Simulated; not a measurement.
**Cu3Sn: single-point calculation**

- system: Cu3Sn (8 atoms in the cell)
- method: DFT PBE, scalar-relativistic, plane waves, PAW, PAW set soft_1, no spin polarisation

The structure derives from a Materials Project entry. Figures and captions count atoms from 1; the log counts them from 0 in places.

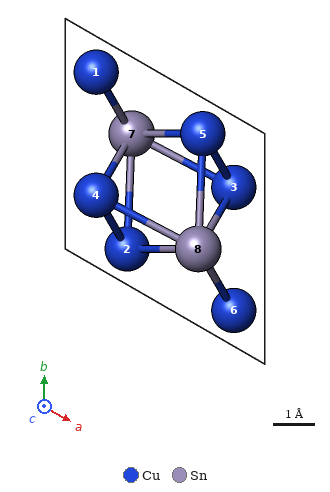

*The structure (ball-and-stick view of the cell of the calculation, along the c axis; atoms are numbered from 1 in the order of the input). An atom can appear more than once, as a periodic image.*

Input file
```yaml
crystal:
  lattice:
    - [5.7366574422, 0.0, 0.0]
    - [-2.8683287211, 4.9680910777, 0.0]
    - [0.0, 0.0, 4.4297176031]
  atoms:
    - { symbol: Cu, position: [0.1552867446, 0.8447132554, 0.75] }
    - { symbol: Cu, position: [0.3105734891, 0.1552867446, 0.25] }
    - { symbol: Cu, position: [0.8447132554, 0.6894265109, 0.25] }
    - { symbol: Cu, position: [0.1552867446, 0.3105734891, 0.75] }
    - { symbol: Cu, position: [0.6894265109, 0.8447132554, 0.75] }
    - { symbol: Cu, position: [0.8447132554, 0.1552867446, 0.25] }
    - { symbol: Sn, position: [0.3333333333, 0.6666666667, 0.25] }
    - { symbol: Sn, position: [0.6666666667, 0.3333333333, 0.75] }
basis:
  ecutwfc: 520.0
kpoints:
  mp_grid: { grid: [9, 9, 10] }
hamiltonian:
  xc: pbe
  pseudopotentials: { kind: paw, paw: { folder: soft_1 } }
scf:
  occupations: { method: gaussian, width: 0.15 }
output:
  forces: true
  stress: true
  eigenvalues: true
  write_density: true
  write_potential: true
  elf: true
  volumetric_format: npy
```

Machine: 4 threads of AMD EPYC (Zen 5), 32 GiB of memory available, shared host.

Launched with:
```bash
dft run input.yaml --threads 4 --pin off --max-ram 8192MiB --backend cpu --events-out ev --progress --plain --runs-dir out
```

The program's output
```
Engine: dft, x86_64-unknown-linux-gnu
Pseudopotentials: kind: paw
Pseudopotential: Cu, paw, valence charge 19, recommended cutoff 420 eV (normal), [file]
Pseudopotential: Sn, paw, valence charge 14, recommended cutoff 420 eV (normal), [file]
Functional definition: PBE
  parameter kappa = 0.804
  parameter beta = 0.06672455060314922
  exchange = pbe_x(kappa = kappa, mu = beta*pi^2/3)
  correlation = pbe_c(beta = beta)
Crystal: 8 atoms, lattice volume = 126.248 Å³
Basis set: ecut = 520 eV, 3449 PW (Γ), exchange–correlation on 90×90×72 points (8 copies of the dense FFT grid, shifted against one another)
Bands: 86, of which v1, the nominal top of the filled ones, is band 71 counted from 1 (70 counted from 0)
Symmetry: 24 space group operations
Space group: P63/mmc (ITA 194), of the structure as read, at distance tolerance 5.0e-5 Å
k-points: 72 of 810
Non-local potential: Cu, projectors of the file, l = 0: 3, l = 1: 2, l = 2: 3, l = 3: 1
Non-local potential: Sn, projectors of the file, l = 0: 2, l = 1: 2, l = 2: 2, l = 3: 1
PAW form: soft (Blöchl's): semilocal exchange-correlation on the pseudo side does not see the compensation charge
PAW one-centre angular grid: Cu, 590 points (default); XC on 64 Gauss nodes
PAW one-centre angular grid: Sn, 590 points (default); XC on 64 Gauss nodes
Initial density: superposition of atomic densities (chi_scale 0.1, normalization cell, long waves kept (reshape's long-wave potential 0.00 eV rms))
Initial wavefunctions: pseudopotential atomic-orbital guess
Functional: x = pbe(κ = 0.804, μ = 0.2195149727645171), c = pbe(β = 0.06672455060314922)
SCF iter   1: F=—  HF=-51804.167921 eV  |F-HF|=—  |Δ(HF+E_count)|=         —  Δρ=1.94e-1  dr2=3.10e1  ethr=3.10e-3  ⟨swp⟩=5.4  Hψ=22514  notcnv=0  defer=58
preconditioner: auto → Kerker (q_TF=auto, 2.782 Å⁻¹)  [metal: Δε(μ)=0.001 eV  Ē_g=11.592 eV  σ=0.150 eV  W_gap=0.01  n_scr=44 (ndim 8)  ℏωp=32.0 eV  f_vac=0.000  D(μ)=3.21/eV (n_scr^D=20)]
SCF iter   2: F=—  HF=-51800.332949 eV  |F-HF|=—  |Δ(HF+E_count)|=    3.83e0  Δρ=5.50e-2  dr2=3.36e0  ethr=3.10e-3  ⟨swp⟩=2.3  Hψ=10799  notcnv=0  defer=552
SCF iter   3: F=—  HF=-51799.611654 eV  |F-HF|=—  |Δ(HF+E_count)|=   7.21e-1  Δρ=3.53e-2  dr2=1.45e0  ethr=2.37e-3  ⟨swp⟩=2.0  Hψ=7596  notcnv=0  defer=563
SCF iter   4: F=—  HF=-51799.384750 eV  |F-HF|=—  |Δ(HF+E_count)|=   2.27e-1  Δρ=7.01e-3  dr2=6.86e-2  ethr=1.02e-3  ⟨swp⟩=2.0  Hψ=8367  notcnv=0  defer=563
SCF iter   5: F=—  HF=-51799.427593 eV  |F-HF|=—  |Δ(HF+E_count)|=   4.28e-2  Δρ=1.47e-3  dr2=1.14e-3  ethr=4.83e-5  ⟨swp⟩=2.0  Hψ=10095  notcnv=0  defer=561
SCF iter   6: F=—  HF=-51799.430167 eV  |F-HF|=—  |Δ(HF+E_count)|=   2.57e-3  Δρ=4.35e-4  dr2=1.40e-4  ethr=8.04e-7  ⟨swp⟩=2.0  Hψ=10743  notcnv=0  defer=561
SCF iter   7: F=—  HF=-51799.430187 eV  |F-HF|=—  |Δ(HF+E_count)|=   1.99e-5  Δρ=1.01e-4  dr2=1.62e-5  ethr=9.84e-8  ⟨swp⟩=2.0  Hψ=10742  notcnv=0  defer=561
SCF iter   8: F=—  HF=-51799.430121 eV  |F-HF|=—  |Δ(HF+E_count)|=   6.63e-5  Δρ=2.74e-5  dr2=1.48e-6  ethr=1.14e-8  ⟨swp⟩=2.0  Hψ=8871  notcnv=0  defer=561
SCF iter   9: F=—  HF=-51799.430120 eV  |F-HF|=—  |Δ(HF+E_count)|=   2.50e-7  Δρ=8.78e-6  dr2=1.15e-7  ethr=1.04e-9  ⟨swp⟩=2.0  Hψ=8293  notcnv=0  defer=561
SCF iter  10: F=-51799.430120 eV  HF=-51799.430120 eV  |F-HF|=7.56e-9  |Δ(HF+E_count)|=   1.71e-8  Δρ=1.49e-6  dr2=4.70e-9  ethr=7.04e-11  ⟨swp⟩=13.9  Hψ=44826  notcnv=0
SCF 1 converged in 10 iterations: F = -51799.430120 eV  dr2 = 4.70e-9
  greatest PAW one-centre occupation: 1.000 electrons in one spin orbital (limit 2), on the Cu atom at site 3 (counted from 0), in its partial waves of l = 0
```

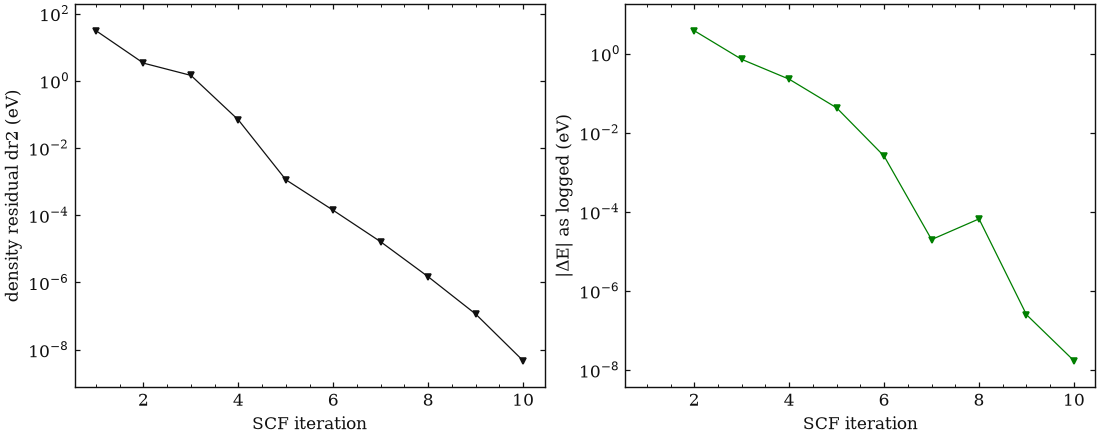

*Convergence of the self-consistent field: density residual dr2 and size of the energy change against the SCF iteration.*

The residual falls at every step.

```
SCF converged after 10 iterations
Free energy (F): -51799.430120 eV
Harris-Foulkes:  -51799.430120 eV  (|F-HF|=7.56e-9)
Internal energy: -51799.407031 eV  (E = F + TS)
E sigma→0 (E₀):  -51799.418575 eV
Entropy (-TS):   -0.023090 eV (-2.886 meV/atom)
Fermi energy:    13.924073 eV
--- Per-component energies (eV) ---
  E_band       = -2560.756835
  E_kinetic    = 1891.988573
  E_local      = -32155.936569  (includes V_loc(G=0)·N_el)
  E_nonlocal   = 5657.039882
  E_hartree    = 13931.359922
  E_xc         = -658.185071
  E_vxc        = -685.253107  (∫ρ·V_xc dr)
  E_paw        = -19648.806183  (= ΣΔE_a)
  E_vpaw       = -5131.324888  (= ΣTr[D̂ρ^β])
  E_aug_tail   = 0.002364  (compensation charges beyond the density's cutoff)
  E_ewald      = -20816.869948
  E_smearing   = -0.023090  (= −TS)
  E_closure    = -0.000000  (closes the sum)
  Σ components = -51799.430120   (vs F -51799.430120, Δ=0.00e0)
--- Forces (eV/Å), atoms counted from 1 ---
  atom   1  Cu    -0.09322177     0.05382161     0.00000000
  atom   2  Cu    -0.09322177    -0.05382161     0.00000000
  atom   3  Cu    -0.00000000     0.10764322     0.00000000
  atom   4  Cu    -0.00000000    -0.10764322    -0.00000000
  atom   5  Cu     0.09322177     0.05382161     0.00000000
  atom   6  Cu     0.09322177    -0.05382161    -0.00000000
  atom   7  Sn     0.00000000    -0.00000000     0.00000000
  atom   8  Sn    -0.00000000     0.00000000    -0.00000000
  max |Σ_I F_I| component: 1.39e-17 eV/Å
--- Stress (GPa, compression-positive) ---
       -6.751267       0.000000      -0.000000
        0.000000      -6.751267       0.000000
       -0.000000       0.000000      -7.404035
  P = ⅓ Tr σ = -6.9689 GPa (-69.689 kbar)
--- Band table (eV; the first three rows and the last of 72) ---
  k-point 0: bands = ["-98.6882", "-98.6851", "-98.6851", "-98.6840", "-98.6831", "-98.6831", "-56.0965", "-56.0847", "-56.0847", "-56.0812", "-56.0812", "-56.0762", "-56.0762", "-56.0750", "-56.0660", "-56.0660", "-56.0629", "-56.0620", "-56.0589", "-56.0553", "-56.0369", "-56.0369", "-56.0348", "-56.0348", "-7.5084", "-7.5038", "-7.5038", "-7.5001", "-7.5001", "-7.4960", "-7.4960", "-7.4893", "-7.4771", "-7.4771", "3.4206", "6.7573", "9.4256", "9.4256", "9.7210", "9.7527", "9.7527", "9.8073", "9.9877", "10.2544", "10.2544", "10.5170", "10.5170", "10.6601", "10.7768", "10.8891", "10.9656", "10.9656", "11.0783", "11.0783", "11.4128", "11.4128", "11.4866", "11.4866", "11.4946", "11.4946", "11.5667", "11.5667", "11.6026", "11.8380", "11.9341", "11.9383", "12.0007", "12.1556", "12.3877", "12.3877", "13.0240", "13.0240", "14.8988", "16.7883", "18.1634", "18.1634", "18.6967", "19.0179", "19.0179", "19.2235", "20.7261", "20.7261", "20.7372", "20.9708", "20.9708", "21.8153"]
  k-point 1: bands = ["-98.6881", "-98.6851", "-98.6851", "-98.6841", "-98.6831", "-98.6831", "-56.0957", "-56.0865", "-56.0865", "-56.0788", "-56.0788", "-56.0775", "-56.0775", "-56.0747", "-56.0653", "-56.0653", "-56.0640", "-56.0623", "-56.0586", "-56.0553", "-56.0368", "-56.0368", "-56.0349", "-56.0349", "-7.5068", "-7.5064", "-7.5064", "-7.5012", "-7.5012", "-7.4931", "-7.4931", "-7.4886", "-7.4768", "-7.4768", "3.4959", "6.7284", "9.4773", "9.4773", "9.6378", "9.7686", "9.7686", "9.7867", "9.9188", "10.2721", "10.2721", "10.5201", "10.5201", "10.5990", "10.8016", "11.0214", "11.0214", "11.0683", "11.0693", "11.0693", "11.2923", "11.4028", "11.4028", "11.4125", "11.4125", "11.5593", "11.5593", "11.5611", "11.5611", "11.8403", "11.9318", "11.9426", "11.9638", "12.1863", "12.3555", "12.3555", "13.0160", "13.0160", "15.5106", "16.0428", "17.7190", "17.7190", "18.2682", "18.2682", "18.4091", "19.6206", "21.3062", "21.3062", "21.6399", "21.6399", "21.6803", "22.1886"]
  k-point 2: bands = ["-98.6878", "-98.6849", "-98.6849", "-98.6844", "-98.6833", "-98.6833", "-56.0934", "-56.0886", "-56.0886", "-56.0803", "-56.0803", "-56.0750", "-56.0750", "-56.0738", "-56.0667", "-56.0641", "-56.0641", "-56.0632", "-56.0580", "-56.0555", "-56.0367", "-56.0367", "-56.0350", "-56.0350", "-7.5102", "-7.5102", "-7.5040", "-7.5040", "-7.5025", "-7.4885", "-7.4885", "-7.4869", "-7.4764", "-7.4764", "3.7199", "6.6040", "9.4348", "9.4459", "9.6191", "9.6191", "9.8134", "9.8134", "10.0016", "10.3231", "10.3231", "10.5324", "10.5324", "10.5623", "10.8746", "10.9337", "11.0410", "11.0410", "11.1575", "11.1575", "11.3408", "11.3595", "11.3595", "11.3726", "11.3726", "11.5525", "11.5525", "11.6192", "11.6192", "11.8429", "11.8634", "11.9253", "12.0026", "12.2119", "12.2557", "12.2557", "12.9813", "12.9813", "14.9667", "16.6262", "16.8959", "16.8959", "17.2130", "17.2130", "17.5203", "21.2345", "21.7854", "21.7854", "22.8197", "23.1768", "23.1768", "23.1863"]
  k-point 71: bands = ["-98.6859", "-98.6859", "-98.6843", "-98.6843", "-98.6841", "-98.6841", "-56.0884", "-56.0884", "-56.0878", "-56.0878", "-56.0797", "-56.0797", "-56.0698", "-56.0698", "-56.0654", "-56.0654", "-56.0648", "-56.0648", "-56.0535", "-56.0535", "-56.0393", "-56.0393", "-56.0364", "-56.0364", "-7.5036", "-7.5036", "-7.4962", "-7.4962", "-7.4950", "-7.4950", "-7.4858", "-7.4858", "-7.4831", "-7.4831", "5.9417", "5.9417", "8.1135", "8.1135", "8.6452", "8.6452", "10.0305", "10.0305", "10.3546", "10.3546", "10.4441", "10.4441", "10.6107", "10.6107", "10.6926", "10.6926", "10.8299", "10.8299", "11.0245", "11.0245", "11.1194", "11.1194", "11.4467", "11.4467", "11.4614", "11.4614", "11.6016", "11.6016", "11.6039", "11.6039", "11.7138", "11.7138", "11.8701", "11.8701", "12.0190", "12.0190", "14.7292", "14.7292", "16.0109", "16.0109", "16.2590", "16.2590", "20.7618", "20.7618", "20.9054", "20.9054", "21.2170", "21.2170", "22.2902", "22.2902", "22.5769", "22.5769"]
```

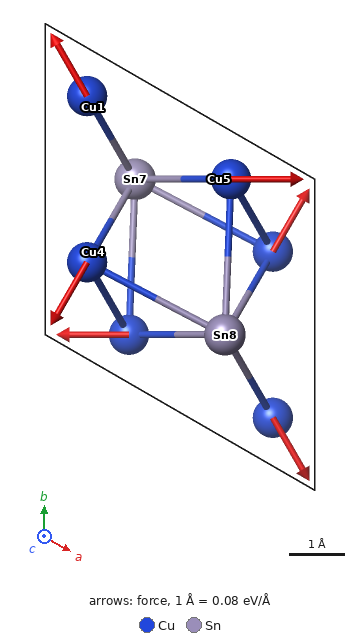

*Forces on the atoms as red arrows (ball-and-stick view of the cell of the calculation, along the c axis; atoms are numbered from 1 in the order of the input).*

The largest act on all 6 Cu atoms (0.11 eV/Å). The geometry is not a stationary point of this energy.

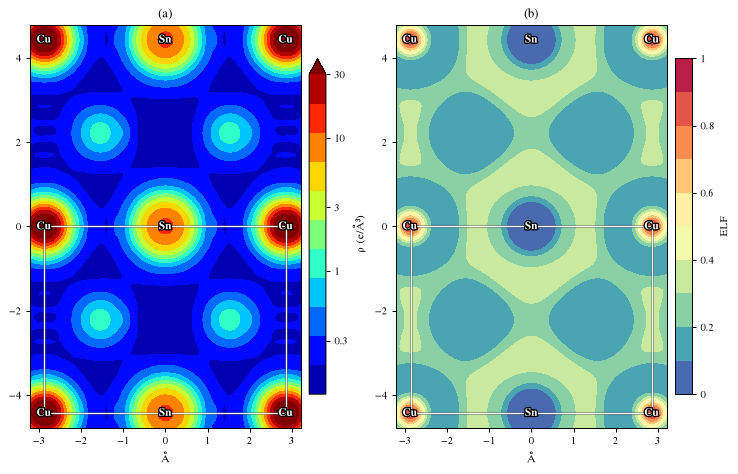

*(a) valence charge density (pseudo); (b) ELF on the (100) plane of the conventional cell.*

Away from the nuclei the density in this plane falls to 0.12 e/Å³ at its lowest. The strong features right at Cu lie inside the PAW spheres (semicore, d or f shells) and say nothing about bonding. In a PAW calculation such maps are meaningful between the atoms, not at the nuclei.

Key numbers

```tsv
quantity	value
outcome	converged
space group (tolerance 0.01 Å)	P6₃/mmc (194)
electrons treated	142
free energy	−51799.4301 eV
Fermi energy	13.924 eV
gap on the k-point mesh	none (metallic)
pressure	−6.97 GPa
largest force (length of the vector)	0.108 eV/Å
wall time	6.6 s (CPU time 25 s)
peak memory	1.2 GiB
```

The cell is under a tension of 7.0 GPa at this level, so it is not at its equilibrium volume.
